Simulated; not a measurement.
# C₅H₉CuN₂O: one molecule under many settings

How do the results and run time of C₅H₉CuN₂O respond when the settings are drawn wide?

Method: the settings change from run to run; program: unnamed code, Gaussian basis.

## Step 1: The relaxed structure

An earlier PBE0-D4 in a triple-zeta def2 set relaxation fixed the geometry.

SMILES `Cn1ccn(C)[c+]1[Cu-][OH]`, 18 atoms, charge 0, spin multiplicity 1.

Atoms are counted from 1 here; the program's logs count them from 0.

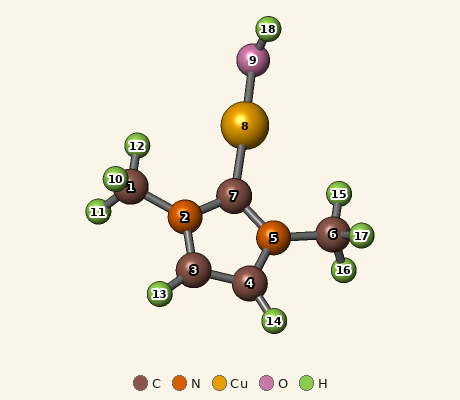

The structure; carbon brown, nitrogen orange, copper amber, oxygen pink, hydrogen green; atoms are numbered from 1 in the order of the file.

## Step 2: B2PLYP/pcseg-2

Set apart from the defaults: charge +1, multiplicity 2, atoms shaken by 0.08 Å, density fitting with def2-universal-jkfit, finite nuclei, the search for lower states set to light.

Contents of in.yaml:

```yaml
crystal:
  periodic: [false, false, false]
  atoms:
    - {symbol: C, position_ang: [1.877155, -1.184615, -1.044877]}
    - {symbol: N, position_ang: [0.836096, -0.198981, -0.699355]}
    - {symbol: C, position_ang: [0.431451, 0.820831, -1.855730]}
    - {symbol: C, position_ang: [-0.419284, 1.445978, -1.342351]}
    - {symbol: N, position_ang: [-0.847312, 0.954010, -0.122448]}
    - {symbol: C, position_ang: [-1.812993, 1.256607, 0.731155]}
    - {symbol: C, position_ang: [0.020937, -0.029329, 0.318569]}
    - {symbol: Cu, position_ang: [-0.035353, -1.134986, 1.783196]}
    - {symbol: O, position_ang: [-0.059854, -2.417009, 3.123537]}
    - {symbol: H, position_ang: [2.752486, -0.836247, -1.042506]}
    - {symbol: H, position_ang: [1.779567, -1.904679, -1.873414]}
    - {symbol: H, position_ang: [1.852810, -1.902260, -0.135286]}
    - {symbol: H, position_ang: [1.074719, 0.819314, -2.675663]}
    - {symbol: H, position_ang: [-1.068622, 2.193752, -1.752727]}
    - {symbol: H, position_ang: [-1.877734, 0.656077, 1.572152]}
    - {symbol: H, position_ang: [-2.874599, 1.264145, 0.386942]}
    - {symbol: H, position_ang: [-1.667361, 2.264234, 0.978779]}
    - {symbol: H, position_ang: [0.258797, -2.024697, 3.820162]}
basis:
  gaussian: {orbitals: pcseg-2, fitting: {mean_field: def2-universal-jkfit}, nuclear_model: gaussian}
total_charge: 1
magnetization: {spin_polarized: true, initial_magnetization: 1}
hamiltonian: {xc: {name: B2PLYP}}
scf: {lower_state_search: light}
```

Command:

```
> dft run in.yaml --threads 4 --pin off --events-out ev --progress --plain --max-ram 66560MiB --backend cuda --devices 0, --max-vram 37GiB
```

Log:

```text
Functional definition: B2PLYP
  name "B2PLYP"
  cite "Grimme, J. Chem. Phys. 124, 034108 (2006) doi:10.1063/1.2148954"
  cite "Becke, Phys. Rev. A 38, 3098 (1988) doi:10.1103/PhysRevA.38.3098"
  cite "Lee, Yang & Parr, Phys. Rev. B 37, 785 (1988) doi:10.1103/PhysRevB.37.785"
  parameter a = 0.53
  parameter c = 0.27
  exchange = (1 - a)*b88_x + a*exact_x
  correlation = (1 - c)*lyp_c + c*(mp2_os + mp2_ss)
1032 factors; integrals over basis functions are off by at most 1.1e0 eV
mean field evaluation 1: about -54937.3554 eV, gradient 8.2e1 eV
mean field evaluation 2: about -54937.3563 eV, gradient 8.2e1 eV
mean field evaluation 4: about -54942.5926 eV, gradient 6.4e1 eV
mean field evaluation 8: about -54959.1033 eV, gradient 8.9e0 eV
mean field evaluation 16: about -54959.6435 eV, gradient 1.2e-1 eV
mean field evaluation 32: about -54959.6508 eV, gradient 7.2e-1 eV
mean field evaluation 64: about -54959.3096 eV, gradient 1.0e1 eV
mean field evaluation 96: about -54959.7843 eV, gradient 3.2e0 eV
mean field -54960.02010856 eV, -2019.7434857499 hartree, gradient 2.1e-6 eV, S^2 0.756681; 8 other end points of the search recorded, 0 dependent functions left out
13 core orbitals not correlated: weight in the atoms' cores, before any rotation towards them, 1.000 or more for the frozen orbitals, at most 0.000 for the correlated occupied ones
reference -54960.02032237 eV, -2019.7434936075 hartree; 32, 31 occupied and 377, 378 virtual orbitals, 1032 factors
second order -69.01383560 eV of doubles, -0.00000000 eV of singles
Total energy: -54978.65405799 eV, -2020.4282707608 hartree
```

Wall time 32 s (1 × H100 (card shared with other runs) with 4 threads of AMD EPYC 7R13, shared host); peak host memory 1.6 GiB.

⟨S²⟩ 0.757.

## Step 3: PBEsol/cc-pVTZ

This run has D3(BJ) with three-body dispersion.

Contents of in.yaml:

```yaml
crystal:
  periodic: [false, false, false]
  atoms:
    - {symbol: C, position_ang: [1.864628, -1.225974, -0.995903]}
    - {symbol: N, position_ang: [0.812136, -0.245546, -0.868450]}
    - {symbol: C, position_ang: [0.528843, 0.720410, -1.802881]}
    - {symbol: C, position_ang: [-0.515567, 1.426957, -1.319581]}
    - {symbol: N, position_ang: [-0.835896, 0.868784, -0.106105]}
    - {symbol: C, position_ang: [-1.904523, 1.326620, 0.750338]}
    - {symbol: C, position_ang: [-0.023344, -0.170442, 0.192681]}
    - {symbol: Cu, position_ang: [-0.043325, -1.253074, 1.721490]}
    - {symbol: O, position_ang: [-0.119753, -2.370294, 3.121160]}
    - {symbol: H, position_ang: [2.834363, -0.733651, -1.086490]}
    - {symbol: H, position_ang: [1.694911, -1.856352, -1.870428]}
    - {symbol: H, position_ang: [1.856236, -1.844766, -0.099786]}
    - {symbol: H, position_ang: [1.083001, 0.824031, -2.720341]}
    - {symbol: H, position_ang: [-1.047891, 2.266513, -1.733493]}
    - {symbol: H, position_ang: [-1.929500, 0.682010, 1.627737]}
    - {symbol: H, position_ang: [-2.861903, 1.264989, 0.230234]}
    - {symbol: H, position_ang: [-1.727795, 2.357047, 1.063676]}
    - {symbol: H, position_ang: [0.335380, -2.037253, 3.896164]}
basis:
  gaussian: {orbitals: cc-pVTZ}
hamiltonian: {xc: {name: PBEsol}, dispersion: d3bjatm}
```

Same command.

Log:

```text
Functional definition: PBEsol
  name "PBEsol"
  cite "Perdew et al., Phys. Rev. Lett. 100, 136406 (2008) doi:10.1103/PhysRevLett.100.136406"
  cite "Perdew, Burke & Ernzerhof, Phys. Rev. Lett. 77, 3865 (1996) doi:10.1103/PhysRevLett.77.3865"
  parent pbesol
  exchange = pbesol_x
  correlation = pbesol_c
2408 factors; their error is unknown
mean field evaluation 1: about -54889.2854 eV, gradient 1.0e2 eV
mean field evaluation 2: about -54739.4012 eV, gradient 2.8e2 eV
mean field evaluation 4: about -54907.2140 eV, gradient 4.6e1 eV
mean field evaluation 8: about -54909.8351 eV, gradient 2.2e0 eV
mean field evaluation 16: about -54909.8111 eV, gradient 3.1e-2 eV
mean field -54909.81106152 eV, -2017.8983373043 hartree, gradient 1.9e-5 eV, S^2 0.000000; 0 other end points of the search recorded, 0 dependent functions left out
reference -54909.81112320 eV, -2017.8983395707 hartree; 45, 45 occupied and 389, 389 virtual orbitals, 2408 factors
Total energy: -54910.01643901 eV, -2017.9058847878 hartree
```

It took 7 s on 1 × H100 (card shared with other runs) with 4 threads of AMD EPYC 7R13, shared host.

## Step 4: LC-wPBE/def2-TZVPP

Changes to in.yaml since step 3:

```diff
@@ -22,3 +22,4 @@
 basis:
-  gaussian: {orbitals: cc-pVTZ}
-hamiltonian: {xc: {name: PBEsol}, dispersion: d3bjatm}
+  gaussian: {orbitals: def2-TZVPP}
+hamiltonian: {xc: {name: LC-wPBE}}
+output: {forces: true}
```

Launched as before.

Log:

```text
Functional definition: LC-wPBE
  name "LC-wPBE"
  cite "Vydrov & Scuseria, J. Chem. Phys. 125, 234109 (2006) doi:10.1063/1.2409292"
  cite "Heyd & Scuseria, J. Chem. Phys. 120, 7274 (2004) doi:10.1063/1.1668634"
  cite "Ernzerhof & Perdew, J. Chem. Phys. 109, 3313 (1998) doi:10.1063/1.476928"
  cite "Perdew, Burke & Ernzerhof, Phys. Rev. Lett. 77, 3865 (1996) doi:10.1103/PhysRevLett.77.3865"
  parent pbe
  parameter omega = 0.4/bohr
  exchange = pbe_x_sr(omega) + exact_x_lr(omega)
  correlation = pbe_c
2397 factors; their error is unknown
652 factors; integrals over basis functions are off by at most 2.3e-5 eV
mean field evaluation 1: about -54981.3695 eV, gradient 8.2e1 eV
mean field evaluation 2: about -54952.0628 eV, gradient 2.2e2 eV
mean field evaluation 4: about -54992.0263 eV, gradient 1.3e1 eV
mean field evaluation 8: about -54992.2220 eV, gradient 4.3e-1 eV
mean field evaluation 16: about -54992.1564 eV, gradient 1.2e-2 eV
mean field -54992.15637199 eV, -2020.9244716484 hartree, gradient 4.4e-5 eV, S^2 0.000000; 0 other end points of the search recorded, 0 dependent functions left out
the calculation of the forces begins
reference -54992.15637200 eV, -2020.9244716488 hartree; 45, 45 occupied and 393, 393 virtual orbitals, 2397 factors
Total energy: -54992.15637200 eV, -2020.9244716488 hartree
Atom 0 at     1.864628    -1.225974    -0.995903 Å, force     0.084552    -0.066787    -0.024723 eV/Å
Atom 1 at     0.812136    -0.245546    -0.868450 Å, force    -0.175692     0.042076     0.184187 eV/Å
Atom 2 at     0.528843     0.720410    -1.802881 Å, force    -0.324421     0.205464     0.162758 eV/Å
Atom 3 at    -0.515567     1.426957    -1.319581 Å, force     0.321040    -0.229884    -0.132299 eV/Å
Atom 4 at    -0.835896     0.868784    -0.106105 Å, force     0.169114    -0.189647     0.023594 eV/Å
Atom 5 at    -1.904523     1.326620     0.750338 Å, force    -0.082293     0.047522     0.053544 eV/Å
Atom 6 at    -0.023344    -0.170442     0.192681 Å, force     0.016697     0.217821    -0.279033 eV/Å
Atom 7 at    -0.043325    -1.253074     1.721490 Å, force    -0.035578    -0.134409     0.093732 eV/Å
Atom 8 at    -0.119753    -2.370294     3.121160 Å, force     0.102396     0.209230    -0.013650 eV/Å
Atom 9 at     2.834363    -0.733651    -1.086490 Å, force    -0.066113    -0.036672     0.014176 eV/Å
Atom 10 at     1.694911    -1.856352    -1.870428 Å, force     0.008721     0.039591     0.065237 eV/Å
Atom 11 at     1.856236    -1.844766    -0.099786 Å, force     0.018308     0.028946    -0.068266 eV/Å
Atom 12 at     1.083001     0.824031    -2.720341 Å, force    -0.003406    -0.005676     0.012869 eV/Å
Atom 13 at    -1.047891     2.266513    -1.733493 Å, force     0.002820    -0.010590     0.008911 eV/Å
Atom 14 at    -1.929500     0.682010     1.627737 Å, force    -0.017105     0.055328    -0.051305 eV/Å
Atom 15 at    -2.861903     1.264989     0.230234 Å, force     0.065662    -0.002515     0.040229 eV/Å
Atom 16 at    -1.727795     2.357047     1.063676 Å, force    -0.010224    -0.075593    -0.016139 eV/Å
Atom 17 at     0.335380    -2.037253     3.896164 Å, force    -0.074481    -0.094206    -0.073822 eV/Å
Dipole moment:     0.158239     1.215415    -1.337247 e Å
```

It took 12 s on 1 × H100 (card shared with other runs) with 4 threads of AMD EPYC 7R13, shared host.

Largest force 0.417 eV/Å, dipole 8.71 D.

## Step 5: PBE0/6-31G*

Set apart from the defaults: D4 dispersion.

Changes to in.yaml since step 4:

```diff
@@ -22,4 +22,4 @@
 basis:
-  gaussian: {orbitals: def2-TZVPP}
-hamiltonian: {xc: {name: LC-wPBE}}
+  gaussian: {orbitals: "6-31G*"}
+hamiltonian: {xc: {name: PBE0}, dispersion: d4}
 output: {forces: true}
```

Command:

```
> dft run in.yaml --threads 4 --pin off --events-out ev --progress --plain --max-ram 66560MiB --backend cpu
```

Log:

```text
Functional definition: PBE0
  name "PBE0"
  cite "Adamo & Barone, J. Chem. Phys. 110, 6158 (1999) doi:10.1063/1.478522"
  cite "Perdew, Burke & Ernzerhof, Phys. Rev. Lett. 77, 3865 (1996) doi:10.1103/PhysRevLett.77.3865"
  parent pbe
  parameter a = 0.25
  parameter kappa = 0.804
  parameter beta = 0.06672455060314922
  exchange = (1 - a)*pbe_x(kappa = kappa, mu = beta*pi^2/3) + a*exact_x
  correlation = pbe_c(beta = beta)
1739 factors; integrals over basis functions are off by at most 1.0e-3 eV
mean field evaluation 1: about -54961.5045 eV, gradient 7.8e1 eV
mean field evaluation 2: about -54626.0191 eV, gradient 4.7e2 eV
mean field evaluation 4: about -54971.0774 eV, gradient 4.0e1 eV
mean field evaluation 8: about -54972.9353 eV, gradient 1.3e0 eV
mean field evaluation 16: about -54973.5402 eV, gradient 2.6e-3 eV
mean field -54973.54022423 eV, -2020.2403408365 hartree, gradient 1.4e-5 eV, S^2 0.000000; 0 other end points of the search recorded, 0 dependent functions left out
the calculation of the forces begins
reference -54973.54026210 eV, -2020.2403422283 hartree; 45, 45 occupied and 129, 129 virtual orbitals, 1739 factors
Total energy: -54973.97158980 eV, -2020.2561932288 hartree
Atom 0 at     1.864628    -1.225974    -0.995903 Å, force     0.013517    -0.010000    -0.009987 eV/Å
Atom 1 at     0.812136    -0.245546    -0.868450 Å, force     0.110182    -0.103958    -0.013965 eV/Å
Atom 2 at     0.528843     0.720410    -1.802881 Å, force     0.111585     0.007690    -0.161939 eV/Å
Atom 3 at    -0.515567     1.426957    -1.319581 Å, force    -0.103890     0.154820    -0.057812 eV/Å
Atom 4 at    -0.835896     0.868784    -0.106105 Å, force    -0.114247     0.048113     0.091470 eV/Å
Atom 5 at    -1.904523     1.326620     0.750338 Å, force    -0.015599     0.010823     0.001790 eV/Å
Atom 6 at    -0.023344    -0.170442     0.192681 Å, force    -0.032151    -0.822032     1.118899 eV/Å
Atom 7 at    -0.043325    -1.253074     1.721490 Å, force     0.001069     0.147802    -0.232864 eV/Å
Atom 8 at    -0.119753    -2.370294     3.121160 Å, force    -0.129542     0.444165    -0.996016 eV/Å
Atom 9 at     2.834363    -0.733651    -1.086490 Å, force     0.088876     0.038273     0.002120 eV/Å
Atom 10 at     1.694911    -1.856352    -1.870428 Å, force    -0.014982    -0.062154    -0.072005 eV/Å
Atom 11 at     1.856236    -1.844766    -0.099786 Å, force    -0.100809     0.005960     0.137246 eV/Å
Atom 12 at     1.083001     0.824031    -2.720341 Å, force     0.060592    -0.003316    -0.080790 eV/Å
Atom 13 at    -1.047891     2.266513    -1.733493 Å, force    -0.058804     0.078201    -0.025489 eV/Å
Atom 14 at    -1.929500     0.682010     1.627737 Å, force     0.096809    -0.129042     0.043164 eV/Å
Atom 15 at    -2.861903     1.264989     0.230234 Å, force    -0.086644    -0.011359    -0.039298 eV/Å
Atom 16 at    -1.727795     2.357047     1.063676 Å, force     0.016562     0.087034     0.037737 eV/Å
Atom 17 at     0.335380    -2.037253     3.896164 Å, force     0.157477     0.118980     0.257738 eV/Å
Dipole moment:     0.156572     1.121816    -1.205362 e Å
```

It took 4.2 s on 4 threads of AMD EPYC 7R13, shared host.

Largest force 1.389 eV/Å, dipole 7.94 D.

## Step 6: LC-wPBE/x2c-TZVPPall

This run has coordinates scaled by 0.96.

Contents of in.yaml:

```yaml
crystal:
  periodic: [false, false, false]
  atoms:
    - {symbol: C, position_ang: [1.790043, -1.176935, -0.956067]}
    - {symbol: N, position_ang: [0.779651, -0.235724, -0.833712]}
    - {symbol: C, position_ang: [0.507689, 0.691593, -1.730766]}
    - {symbol: C, position_ang: [-0.494944, 1.369878, -1.266798]}
    - {symbol: N, position_ang: [-0.802460, 0.834033, -0.101861]}
    - {symbol: C, position_ang: [-1.828342, 1.273555, 0.720324]}
    - {symbol: C, position_ang: [-0.022411, -0.163624, 0.184974]}
    - {symbol: Cu, position_ang: [-0.041592, -1.202951, 1.652630]}
    - {symbol: O, position_ang: [-0.114962, -2.275482, 2.996313]}
    - {symbol: H, position_ang: [2.720988, -0.704305, -1.043031]}
    - {symbol: H, position_ang: [1.627114, -1.782098, -1.795611]}
    - {symbol: H, position_ang: [1.781986, -1.770975, -0.095795]}
    - {symbol: H, position_ang: [1.039681, 0.791070, -2.611527]}
    - {symbol: H, position_ang: [-1.005975, 2.175853, -1.664154]}
    - {symbol: H, position_ang: [-1.852320, 0.654730, 1.562628]}
    - {symbol: H, position_ang: [-2.747427, 1.214390, 0.221025]}
    - {symbol: H, position_ang: [-1.658683, 2.262765, 1.021129]}
    - {symbol: H, position_ang: [0.321965, -1.955763, 3.740317]}
basis:
  gaussian: {orbitals: x2c-TZVPPall}
hamiltonian: {xc: {name: LC-wPBE}}
output: {forces: true}
```

Command:

```
> dft run in.yaml --threads 4 --pin off --events-out ev --progress --plain --max-ram 66560MiB --backend cuda --devices 0, --max-vram 37GiB
```

Log:

```text
Functional definition: LC-wPBE
  name "LC-wPBE"
  cite "Vydrov & Scuseria, J. Chem. Phys. 125, 234109 (2006) doi:10.1063/1.2409292"
  cite "Heyd & Scuseria, J. Chem. Phys. 120, 7274 (2004) doi:10.1063/1.1668634"
  cite "Ernzerhof & Perdew, J. Chem. Phys. 109, 3313 (1998) doi:10.1063/1.476928"
  cite "Perdew, Burke & Ernzerhof, Phys. Rev. Lett. 77, 3865 (1996) doi:10.1103/PhysRevLett.77.3865"
  parent pbe
  parameter omega = 0.4/bohr
  exchange = pbe_x_sr(omega) + exact_x_lr(omega)
  correlation = pbe_c
2388 factors; their error is unknown
652 factors; integrals over basis functions are off by at most 1.8e-5 eV
mean field evaluation 1: about -55374.6428 eV, gradient 8.2e1 eV
mean field evaluation 2: about -55355.5864 eV, gradient 1.9e2 eV
mean field evaluation 4: about -55385.4209 eV, gradient 1.3e1 eV
mean field evaluation 8: about -55385.5987 eV, gradient 3.5e-1 eV
mean field evaluation 16: about -55385.5365 eV, gradient 1.5e-3 eV
mean field -55385.53652864 eV, -2035.3809257625 hartree, gradient 3.2e-5 eV, S^2 0.000000; 0 other end points of the search recorded, 0 dependent functions left out
the calculation of the forces begins
reference -55385.53652865 eV, -2035.3809257629 hartree; 45, 45 occupied and 393, 393 virtual orbitals, 2388 factors
Total energy: -55385.53652865 eV, -2035.3809257629 hartree
Relativity: scalar
Atom 0 at     1.790043    -1.176935    -0.956067 Å, force     0.585285    -0.464631    -0.175645 eV/Å
Atom 1 at     0.779651    -0.235724    -0.833712 Å, force     0.989672    -0.888941    -0.152875 eV/Å
Atom 2 at     0.507689     0.691593    -1.730766 Å, force     1.037072     0.248470    -1.788839 eV/Å
Atom 3 at    -0.494944     1.369878    -1.266798 Å, force    -0.992567     1.621527    -0.845644 eV/Å
Atom 4 at    -0.802460     0.834033    -0.101861 Å, force    -1.003322     0.454910     0.762488 eV/Å
Atom 5 at    -1.828342     1.273555     0.720324 Å, force    -0.585552     0.331475     0.369409 eV/Å
Atom 6 at    -0.022411    -0.163624     0.184974 Å, force    -0.014842    -1.428397     2.069945 eV/Å
Atom 7 at    -0.041592    -1.202951     1.652630 Å, force    -0.034568     0.018438    -0.109304 eV/Å
Atom 8 at    -0.114962    -2.275482     2.996313 Å, force    -1.013892    -1.352138    -0.844619 eV/Å
Atom 9 at     2.720988    -0.704305    -1.043031 Å, force     1.514584     0.643616    -0.137224 eV/Å
Atom 10 at     1.627114    -1.782098    -1.795611 Å, force    -0.168085    -1.010891    -1.294860 eV/Å
Atom 11 at     1.781986    -1.770975    -0.095795 Å, force     0.107245    -1.009116     1.287254 eV/Å
Atom 12 at     1.039681     0.791070    -2.611527 Å, force     0.926641     0.183593    -1.548546 eV/Å
Atom 13 at    -1.005975     2.175853    -1.664154 Å, force    -0.890019     1.413546    -0.707681 eV/Å
Atom 14 at    -1.852320     0.654730     1.562628 Å, force    -0.157384    -0.884445     1.370097 eV/Å
Atom 15 at    -2.747427     1.214390     0.221025 Å, force    -1.497230    -0.059132    -0.694008 eV/Å
Atom 16 at    -1.658683     2.262765     1.021129 Å, force     0.176034     1.550543     0.535140 eV/Å
Atom 17 at     0.321965    -1.955763     3.740317 Å, force     1.020929     0.631576     1.904912 eV/Å
Dipole moment:     0.152953     1.148649    -1.255373 e Å
```

Run time: 12 s. Hardware: 1 × H100 (card shared with other runs) with 4 threads of AMD EPYC 7R13, shared host.

Largest force 2.515 eV/Å, dipole 8.21 D.

[end of part 1 of 2]
